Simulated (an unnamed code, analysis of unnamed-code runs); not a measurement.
**A defect in a sheet: Rh_Cl (site 2) in monolayer RhCl3**

Question: what does Rh_Cl (site 2) cost in monolayer RhCl3, which spin state does it take, and where do its states lie against the vacuum level? Model: a cell of 32 host atoms with 1 Cl taken out and 1 Rh put in, with vacuum above and below.

Calculated with the unnamed code; plane-wave PAW DFT, PBEsol and HSE06; supercells relaxed in a periodic cell with vacuum, the primitive cell and the final single points with the Coulomb interaction cut along the normal.

### Step 1. Set-up

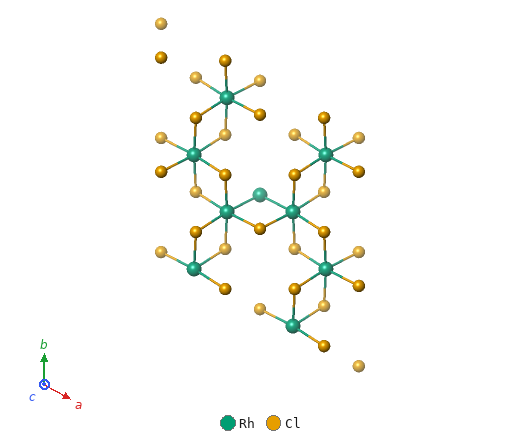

Start, viewed from above; rhodium teal, chlorine orange. Bonds to atoms that aren't drawn are left out. Some periodic images of atoms are drawn too.

The cell holds 32 atoms: 9 Rh and 23 Cl. Its edges and angles: a = 11.917 Å, b = 11.917 Å, c = 32.000 Å, α = 90.0°, β = 90.0°, γ = 120.0°. It derives from RhCl3 (RhCl3 monolayer (from C2/m)), repeated 2×2×1. Vacuum lies along c. Nearest the centre at fractional (0.673, 0.498, 0.460): Rh24 at 0.00 Å, Rh18 at 2.33 Å, Rh25 at 2.33 Å, Cl20 at 3.13 Å, Cl19 at 3.33 Å, Cl29 at 3.33 Å, Cl22 at 3.35 Å, Cl31 at 3.35 Å.

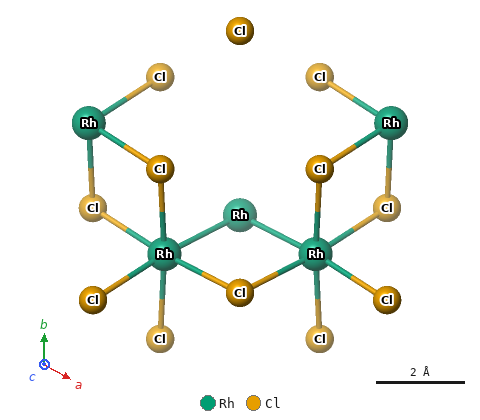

The atoms within 5 Å of the centre. Bonds to atoms that aren't drawn are left out.

As a file:

```xyz
32
Lattice="11.9167 -0.0025 0.0000 -5.9556 10.3218 0.0000 0.0000 0.0000 32.0000" Properties=species:S:1:pos:R:3
Rh    4.0128    0.0697   16.0000
Rh   -1.9444    3.5110   16.0000
Cl   -2.9912    5.1376   17.2920
Cl   -0.0129    3.6057   17.2929
Cl    3.1299    1.7902   17.2929
Cl    2.0819    3.6039   14.7080
Cl    4.8969    1.7892   14.7071
Cl   -0.8965    5.1358   14.7071
Rh    1.0350    5.2306   16.0000
Rh   -4.9222    8.6719   16.0000
Cl   -5.9691   10.2985   17.2920
Cl   -2.9907    8.7666   17.2929
Cl    0.1521    6.9511   17.2929
Cl   -0.8959    8.7648   14.7080
Cl    1.9190    6.9501   14.7071
Cl   -3.8743   10.2967   14.7071
Rh    9.9712    0.0684   16.0000
Rh    4.0140    3.5097   16.0000
Cl    2.9671    5.1364   17.2920
Cl    5.9455    3.6045   17.2929
Cl    9.0883    1.7889   17.2929
Cl    8.0402    3.6027   14.7080
Cl   10.8552    1.7879   14.7071
Rh    5.0619    5.1345   14.7071
Rh    6.9934    5.2293   16.0000
Rh    1.0362    8.6706   16.0000
Cl   -0.0107   10.2972   17.2920
Cl    2.9677    8.7653   17.2929
Cl    6.1105    6.9498   17.2929
Cl    5.0624    8.7635   14.7080
Cl    7.8774    6.9488   14.7071
Cl    2.0841   10.2954   14.7071
```

The cell's shortest repeat is 11.9 Å.

### Step 2. The perfect sheet

One layer is cut from the bulk crystal and relaxed, atoms and in-plane cell, with the Coulomb interaction cut along the normal so that the layer doesn't feel its images.

cell/input.yaml

```yaml
crystal:
  lattice:
    - [5.947531, 0.0, 0.0]
    - [-2.971296, 5.152138, 0.0]
    - [0.0, 0.0, 26.49423]
  atoms:
    - { symbol: Rh, position: [0.6799902, 0.0139902, 0.5] }
    - { symbol: Rh, position: [0.0139902, 0.6799902, 0.5] }
    - { symbol: Cl, position: [0.0, 1.0, 0.5470712] }
    - { symbol: Cl, position: [0.349, 0.699, 0.5470712] }
    - { symbol: Cl, position: [0.699, 0.349, 0.5470712] }
    - { symbol: Cl, position: [0.6939803, 0.6939803, 0.4529288] }
    - { symbol: Cl, position: [0.9949803, 0.3449803, 0.4529288] }
    - { symbol: Cl, position: [0.3449803, 0.9949803, 0.4529288] }
  periodic: [true, true, false]
basis:
  ecutwfc: 420
  xc_grid: 2
hamiltonian:
  xc: pbesol
kpoints:
  mp_grid: { grid: [7, 7, 1] }
scf:
  occupations: { method: fermi_dirac, width: 0.02 }
  max_iter: 60
relax:
  f_tol: 0.005
  max_steps: 60
  cell: {}
output:
  forces: true
checkpoint:
  write: "../cell.run"
  compress: false
  write_wavefunctions: false
  write_every: 100000
```

Run with:

```bash
$ dft run input.yaml --threads 4 --pin off --max-ram 10362MiB --backend cpu --events-out ev --progress --plain --runs-dir out
```

Numbers of over 12 decimals in the logs are rounded to 6 here.

The log of the run:

```text
[... repeated set-up lines and file paths are left out, and long positions are rounded to six places ...]
Warning: crystal.periodic: the lattice vector that does not repeat stood 0.000° off the slab's normal, 26.494 Å along it as the deck builds it. [...]
crystal.periodic: the lattice vector that does not repeat stood 0.000° off the slab's normal, 26.494 Å along it as the deck builds it. [...]
Engine: dft, aarch64-unknown-linux-gnu
Pseudopotentials: kind: paw
Pseudopotential: Rh, paw, valence charge 17, recommended cutoff 420 eV (normal), Rh.paw
Pseudopotential: Cl, paw, valence charge 7, recommended cutoff 420 eV (normal), Cl.paw
Functional definition: PBEsol
  exchange = pbesol_x
  correlation = pbesol_c
Crystal: 8 atoms, lattice volume = 882.150 Å³
Basis set: ecut = 420 eV, 17177 PW (Γ), exchange–correlation on 80×80×400 points (8 copies of the dense FFT grid, shifted against one another)
Bands: 46, of which v1, the nominal top of the filled ones, is band 38 counted from 1 (37 counted from 0)
Symmetry: 4 space group operations
Space group: C2/m (ITA 12), of the structure as read, at distance tolerance 9.6e-5 Å
k-points: 16 of 49
Non-local potential: Rh, projectors of the file, l = 0: 3, l = 1: 2, l = 2: 2, l = 3: 1
Non-local potential: Cl, projectors of the file, l = 0: 2, l = 1: 2, l = 2: 2
PAW form: soft (Blöchl's): semilocal exchange-correlation on the pseudo side does not see the compensation charge
PAW frozen core: Rh, regenerated for the run's functional, and the local potential with it (the file was generated under x = pbe(κ = 0.804, μ = 0.219515), c = pbe(β = 0.066725))
PAW frozen core: Cl, regenerated for the run's functional, and the local potential with it (the file was generated under x = pbe(κ = 0.804, μ = 0.219515), c = pbe(β = 0.066725))
PAW one-centre angular grid: Rh, 590 points (default); XC on 64 Gauss nodes
PAW one-centre angular grid: Cl, 110 points (default); XC on 64 Gauss nodes
Initial density: superposition of atomic densities (neutral atoms: chi_scale 0, normalization atom), corrected by the library's trained network
Initial wavefunctions: pseudopotential atomic-orbital guess
Functional: x = pbesol(κ = 0.804, μ = 0.123457), c = pbesol(β = 0.046)
SCF iter   1: F=—  HF=-19047.530370 eV  |F-HF|=—  |Δ(HF+E_count)|=         —  Δρ=2.55e-3  dr2=9.26e-2  ethr=1.77e-3  ⟨swp⟩=21.8  Hψ=5588  notcnv=0
preconditioner: auto → Resta (q_TF=auto, 1.813 Å⁻¹)  ε∞=2.0  [insulator: Δε(μ)=1.802 eV  Ē_g=9.883 eV  σ=0.020 eV  W_gap=1.00  n_scr=94 (ndim 8)  ℏωp=9.7 eV  f_vac=0.786  D(μ)=0.00/eV (n_scr^D=0)  ε∞_Penn≈2.0  vacuum switching on, ρ_ref=7.1e-3 e/Å³]
[...]
relax step   5: F+E_penalty+E_count = -19047.57638039 eV  Δ(F+E_penalty+E_count) = -8.664e-5 eV  max|allowed force component| = 3.339e-3 eV/Å  Δτ_max = 0.0000 Å  P = +0.014 N/m  Ω = 885.148 Å³  fix = [c, alpha, beta]  reactions: c +0.000 N/m; alpha +0.000, beta +0.000 N/m/rad  stress off target by 1.69e-2 N/m on what of the cell is left free  SCF on the basis re-selected at this cell (its energy is not comparable with the rows above)  (6 SCF iters)
basis re-selected at this cell: Δ(F+E_penalty+E_count) = -8.664e-5 eV, ΔP = -0.000 N/m vs the last step (what re-selecting the basis moved, of the pressure what is left beyond the Pulay correction that the steps carried, after the strain that the cell walked [...]
SCF converged after 6 iterations
Free energy (F): -19047.576380 eV
Harris-Foulkes:  -19047.576380 eV  (|F-HF|=9.51e-9)
Internal energy: -19047.576380 eV  (E = F + TS)
E sigma→0 (E₀):  -19047.576380 eV
Fermi energy:    -5.618252 eV
--- Per-component energies (eV) ---
  E_band       = -1676.422496
  E_kinetic    = 2109.957529
  E_local      = -108336.110559  (includes V_loc(G=0)·N_el)
  E_nonlocal   = 888.409706
  E_hartree    = 52733.985311
  E_xc         = -1072.824465
  E_vxc        = -1278.556546  (∫ρ·V_xc dr)
  E_paw        = -10899.027535  (= ΣΔE_a)
  E_vpaw       = -528.097137  (= ΣTr[D̂ρ^β])
  E_aug_tail   = 0.002139  (compensation charges beyond the density's cutoff)
  E_ewald      = 45527.008502
  E_core_change = 1.022992  (= ΣΔE_core)
  E_smearing   = -0.000000  (= −TS)
  E_closure    = 0.000000  (closes the sum)
  Σ components = -19047.576380   (vs F -19047.576380, Δ=0.00e0)
--- Forces (eV/Å), atoms counted from 1 ---
  atom   1  Rh     0.00177056    -0.00102280     0.00000000
  atom   2  Rh    -0.00177056     0.00102280     0.00000000
  atom   3  Cl    -0.00067144    -0.00116233     0.00333885
  atom   4  Cl    -0.00066058    -0.00230754     0.00229865
  atom   5  Cl    -0.00166893    -0.00172505     0.00229865
  atom   6  Cl     0.00067144     0.00116233    -0.00333885
  atom   7  Cl     0.00166893     0.00172505    -0.00229865
  atom   8  Cl     0.00066058     0.00230754    -0.00229865
  max |Σ_I F_I| component: 0.00e0 eV/Å
--- 2D stress c σ (N/m, compression-positive) ---
        0.012989       0.002282       0.000000
        0.002282       0.015621      -0.000000
        0.000000      -0.000000       0.000000
  P = ½ c Tr σ = 0.0143 N/m
--- Relaxed structure (4 steps of the walk, 4 accepted, 1 SCFs on fresh bases) ---
  F+E_penalty+E_count = -19047.57638039 eV   max|allowed force component| = 3.339e-3 eV/Å   (the final SCF, on the basis selected at the relaxed cell)
  cell:  # Å, volume = 885.1477 Å³
    - [5.958361, -0.00127259, 0]
    - [-2.977809, 5.160884, 0]
    - [0, 0, 28.788461]
  atoms:
    - { symbol: Rh, position: [0.680309, 0.013671, 0.460154] }
    - { symbol: Rh, position: [0.013671, 0.680309, 0.460154] }
    - { symbol: Cl, position: [-0.004508, 0.995492, 0.505032] }
    - { symbol: Cl, position: [0.347055, 0.698751, 0.505066] }
    - { symbol: Cl, position: [0.698751, 0.347055, 0.505066] }
    - { symbol: Cl, position: [0.698488, 0.698488, 0.415275] }
    - { symbol: Cl, position: [0.995229, 0.346926, 0.415242] }
    - { symbol: Cl, position: [0.346926, 0.995229, 0.415242] }
```

Wall time 59 s (4 threads of Arm Neoverse V1, shared host); peak memory 1.6 GiB.

The in-plane vectors went from 5.948 and 5.948 Å, as in the bulk, to 5.958 and 5.958 Å; the layer is 2.59 Å thick between its outer atoms.

### Step 3. Does the sheet stay flat and symmetric?

The defect-free supercell is relaxed from atoms displaced by 0.08 Å at random. A buckling or a charge-density wave of the sheet itself would otherwise be counted to the defect.

pristine.relax/input.yaml

```yaml
crystal:
  lattice:
    - [11.916721369, -0.0025451851, 0.0]
    - [-5.955617496, 10.3217670437, 0.0]
    - [0.0, 0.0, 15.0]
  atoms:
    - { symbol: Rh, position: [0.3401546599, 0.0068355026, 0.5] }
    - { symbol: Rh, position: [0.0068355026, 0.3401546599, 0.5] }
    - { symbol: Cl, position: [-0.0022537949, 0.4977462051, 0.5861326391] }
    - { symbol: Cl, position: [0.1735273136, 0.3493754836, 0.5861963671] }
[... 22 atom lines left out ...]
    - { symbol: Cl, position: [0.4977462051, 0.9977462051, 0.5861326391] }
    - { symbol: Cl, position: [0.6735273136, 0.8493754836, 0.5861963671] }
    - { symbol: Cl, position: [0.8493754836, 0.6735273136, 0.5861963671] }
    - { symbol: Cl, position: [0.8492439574, 0.8492439574, 0.4138673609] }
    - { symbol: Cl, position: [0.9976146789, 0.6734628489, 0.4138036329] }
    - { symbol: Cl, position: [0.6734628489, 0.9976146789, 0.4138036329] }
basis:
  ecutwfc: 420
  xc_grid: 2
hamiltonian:
  xc: pbesol
kpoints:
  mp_grid: { grid: [1, 1, 1] }
scf:
  occupations: { method: fermi_dirac, width: 0.01 }
  max_iter: 60
output:
  forces: true
relax:
  f_tol: 0.015
  max_steps: 100
  random_displacement: { amplitude: 0.08, seed: 9949 }
```

The log of the run:

```text
[...]
Crystal: 32 atoms, lattice volume = 1844.797 Å³
Basis set: ecut = 420 eV, 36027 PW (Γ), exchange–correlation on 160×160×216 points (8 copies of the dense FFT grid, shifted against one another)
Bands: 184, of which v1, the nominal top of the filled ones, is band 152 counted from 1 (151 counted from 0)
Symmetry: 1 space group operations
k-points: 1
[...]
SCF iter   1: F=—  HF=-76189.154738 eV  |F-HF|=—  |Δ(HF+E_count)|=         —  Δρ=3.67e-3  dr2=3.93e-1  ethr=1.77e-3  ⟨swp⟩=8.0  Hψ=860  notcnv=0  defer=2
[...]
SCF iter   9: F=-76189.085201 eV  HF=-76189.085201 eV  |F-HF|=3.38e-7  |Δ(HF+E_count)|=   1.88e-6  Δρ=4.97e-6  dr2=4.05e-7  ethr=1.85e-9  ⟨swp⟩=4.0  Hψ=587  notcnv=0
SCF 1 converged in 9 iterations: F = -76189.085201 eV  dr2 = 4.05e-7
[...]
- { symbol: Cl, position: [-0.001740, 0.499614, 0.585992] }
    - { symbol: Cl, position: [0.174141, 0.351118, 0.585923] }
    - { symbol: Cl, position: [0.349647, 0.175280, 0.585879] }
    - { symbol: Cl, position: [0.349778, 0.351073, 0.413499] }
    - { symbol: Cl, position: [0.498348, 0.175321, 0.413601] }
    - { symbol: Cl, position: [0.173957, 0.499603, 0.413564] }
    - { symbol: Rh, position: [0.340713, 0.508700, 0.499679] }
    - { symbol: Rh, position: [0.007343, 0.841944, 0.499621] }
    - { symbol: Cl, position: [-0.001568, 0.999594, 0.585841] }
    - { symbol: Cl, position: [0.173958, 0.850910, 0.585802] }
[...]
- { symbol: Rh, position: [0.840767, 0.008697, 0.499764] }
    - { symbol: Rh, position: [0.507327, 0.341978, 0.499742] }
[...]
- { symbol: Rh, position: [0.840633, 0.508617, 0.499769] }
    - { symbol: Rh, position: [0.507406, 0.842026, 0.499748] }
[...]
- { symbol: Cl, position: [0.849684, 0.675381, 0.585832] }
    - { symbol: Cl, position: [0.849775, 0.851146, 0.413468] }
    - { symbol: Cl, position: [0.998180, 0.675185, 0.413485] }
    - { symbol: Cl, position: [0.674093, 0.999761, 0.413653] }
[key lines of the parts left out:]
SCF converged after 8 iterations
Free energy (F): -76190.314661 eV
Fermi energy:    -1.079329 eV
```

It took 32 s on 4 threads; peak memory 1.5 GiB; 2.1 min of CPU time.

At the zone centre alone the symmetric supercell lies within 1 meV an atom of the primitive cell's dense mesh.

It returns to the energy of the symmetric cell, so the symmetric sheet is kept as the host.

### Step 4. Band edges against the vacuum level

With the interaction cut along the normal, the potential far from the sheet is the zero of energy, so band edges and defect states of different cells share one scale, as long as a cell has no dipole along the normal.

host/input.yaml

```yaml
crystal:
  lattice:
    - [5.9583606845, -0.0012725926, 0.0]
    - [-2.977808748, 5.1608835219, 0.0]
    - [0.0, 0.0, 32.0]
  atoms:
    - { symbol: Rh, position: [0.6803093198, 0.0136710052, 0.5] }
    - { symbol: Rh, position: [0.0136710052, 0.6803093198, 0.5] }
    - { symbol: Cl, position: [-0.0045075897, 0.9954924103, 0.5403746746] }
    - { symbol: Cl, position: [0.3470546272, 0.6987509673, 0.5404045471] }
    - { symbol: Cl, position: [0.6987509673, 0.3470546272, 0.5404045471] }
    - { symbol: Cl, position: [0.6984879147, 0.6984879147, 0.4596253254] }
    - { symbol: Cl, position: [0.9952293577, 0.3469256978, 0.4595954529] }
    - { symbol: Cl, position: [0.3469256978, 0.9952293577, 0.4595954529] }
  periodic: [true, true, false]
basis:
  ecutwfc: 420
  xc_grid: 2
hamiltonian:
  xc: pbesol
kpoints:
  mp_grid: { grid: [2, 2, 1] }
  band_path: { path: [VBM, CBM], npoints: 1 }
scf:
  occupations: { method: fixed }
  max_iter: 60
output:
  forces: true
  eigenvalues: true
  write_potential: true
  volumetric_format: npy
```

The log of the run:

```text
[...]
Crystal: 8 atoms, lattice volume = 983.892 Å³
Basis set: ecut = 420 eV, 19115 PW (Γ), exchange–correlation on 80×80×432 points (8 copies of the dense FFT grid, shifted against one another)
Bands: 46, of which v1, the nominal top of the filled ones, is band 38 counted from 1 (37 counted from 0)
Symmetry: 4 space group operations
[...]
k-points: 3 of 4
[...]
SCF iter   1: F=—  HF=-19047.598041 eV  |F-HF|=—  |Δ(HF+E_count)|=         —  Δρ=2.48e-3  dr2=1.01e-1  ethr=1.77e-3  ⟨swp⟩=6.3  Hψ=666  notcnv=0  defer=16
[...]
SCF iter   9: F=-19047.578632 eV  HF=-19047.578632 eV  |F-HF|=2.01e-9  |Δ(HF+E_count)|=   1.01e-7  Δρ=7.83e-7  dr2=5.79e-9  ethr=2.87e-11  ⟨swp⟩=42.3  Hψ=1276  notcnv=0
the search or the solves at the SCF's close may have found levels that the self-consistency loop had missed (the run counts none). By its estimate they hold under 1e-12 electrons; where the run keeps them, the occupations were computed again with them
SCF 1 converged in 9 iterations: F = -19047.578632 eV  dr2 = 5.79e-9
[...]
NSCF: frozen V_eff on 13 k-points
[...]
SCF converged after 9 iterations
an eigenvalue changed by more than its tolerance at an iteration that met the thresholds in force, so the SCF went on 1 time: the last check found none over its tolerance
Free energy (F): -19047.578632 eV
[...]
Internal energy: -19047.578632 eV  (E = F + TS)
E sigma→0 (E₀):  -19047.578632 eV
Fermi energy:    -6.476413 eV
[...]
--- Forces (eV/Å), atoms counted from 1 ---
  atom   1  Rh     0.00178126    -0.00102898     0.00000000
  atom   2  Rh    -0.00178126     0.00102898    -0.00000000
  atom   3  Cl     0.00374621     0.00648504     0.00752260
  atom   4  Cl     0.00374754    -0.00992026     0.00645784
  atom   5  Cl    -0.01046579    -0.00170965     0.00645784
  atom   6  Cl    -0.00374621    -0.00648504    -0.00752260
  atom   7  Cl     0.01046579     0.00170965    -0.00645784
  atom   8  Cl    -0.00374754     0.00992026    -0.00645784
  max |Σ_I F_I| component: 0.00e0 eV/Å
--- Band table (eV) ---
[...]
[... further k-points left out ...]
  ° read free of the cell's end (the report's vacuum.weakly_bound_levels)
```

The job ended after 27 s (4 threads; peak memory 1.3 GiB).

The band edges were searched for over the zone, on the density of this mesh. The valence top lies 6.48 eV and the conduction bottom 4.73 eV below the vacuum level: a gap of 1.75 eV.

(Continued in part 2 of 3.)

[Logs are printed without paths, hosts, clocks, repeated set-up lines and the standing remarks that a program may print on its own settings, such as how far it seeks lower states.]

[Hosts, paths, dates, database ids (printed as entryN), source tags and the programs' standing remarks are cut or masked in the printed files.]

[Maps of the electrostatic potential energy from the unnamed code leave out the sawtooth potential of an applied field or a dipole correction, so their vacuum need not be flat.]
